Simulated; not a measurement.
# Ge_Si in SiO₂: formation energy and charge states

Ge on a Si site (Ge_Si) in SiO₂ (P3₁21), in a supercell of 72 atoms, by HSE06. Formation energies are given with chemical potentials of the pure elements. For Si that is the Si-rich limit. Other conditions shift all charge states alike, by an amount that depends on the compounds of Ge too. The solid line is the lowest formation energy, dotted lines continue each charge state, and the slope is the charge.

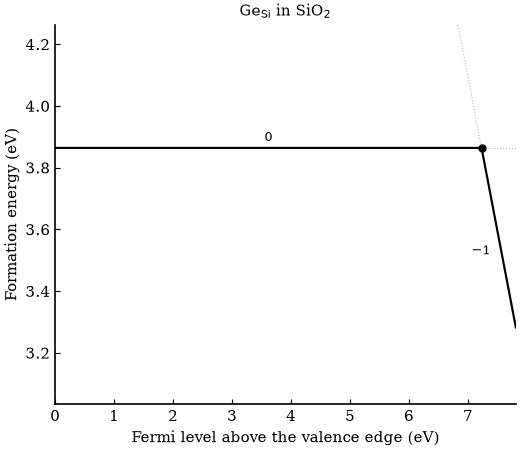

From the valence edge to the conduction edge the lowest charge state goes 0 → −1. The transition level is ε(0/−1) = 7.23 eV above the valence edge.

| charge state | formation energy at the valence edge (eV) | at the conduction edge (eV) |
| --- | --- | --- |
| 0 | 3.86 | 3.86 |
| −1 | 11.09 | 3.28 |

Charge states from +1 to −1 were run. In charge state +1 carriers would sit in a band of the host, so it is left out. The corrections for finite cell size reach 0.31 eV. The gap is 7.81 eV in HSE06; for gaps this wide it too falls short as a rule. Ge is taken from the pure element. If one of its compounds is more stable under these conditions, the defect costs more, by the same amount in every charge state.

Unless a measurement is named, the values are calculated.

Wall times in the study that this comes from, which may hold more runs than are used here, all on 8 threads of Arm Neoverse V2, shared host:

| run | level | formula | atoms | charge | k-mesh | cutoff | wall time |
| --- | --- | --- | --- | --- | --- | --- | --- |
| relaxation of atoms | HSE06, spin-polarised | Si23GeO48 | 72 | -1 | 1×1×1 | 420 eV | 5.7 min |
| relaxation of atoms | HSE06 | Si23GeO48 | 72 | 0 | 1×1×1 | 420 eV | 2.3 min |
| relaxation of atoms | HSE06, spin-polarised | Si23GeO48 | 72 | +1 | 1×1×1 | 420 eV | 14 min |
| relaxation of atoms | HSE06 | SiO2 | 18 | 0 | 2×2×1 | 420 eV | 16 s |
| SCF and fields at the nuclei, from a saved state | HSE06, spin-polarised | Si23GeO48 | 72 | -1 | 1×1×1 | 420 eV | 95 s |
| SCF, from a saved state | HSE06 | Si23GeO48 | 72 | 0 | 1×1×1 | 420 eV | 41 s |
| SCF and fields at the nuclei, from a saved state | HSE06, spin-polarised | Si23GeO48 | 72 | +1 | 1×1×1 | 420 eV | 1.8 min |
| SCF and bands | HSE06 | SiO2 | 18 | 0 | 2×2×1 | 420 eV | 7.4 min |
| place-levels (post-processing) | HSE06 | Si23GeO48 | 72 | 0 | – | – | 0.18 s |

Each time is that of one step. Some steps read the files of earlier runs, which need not all be listed here.
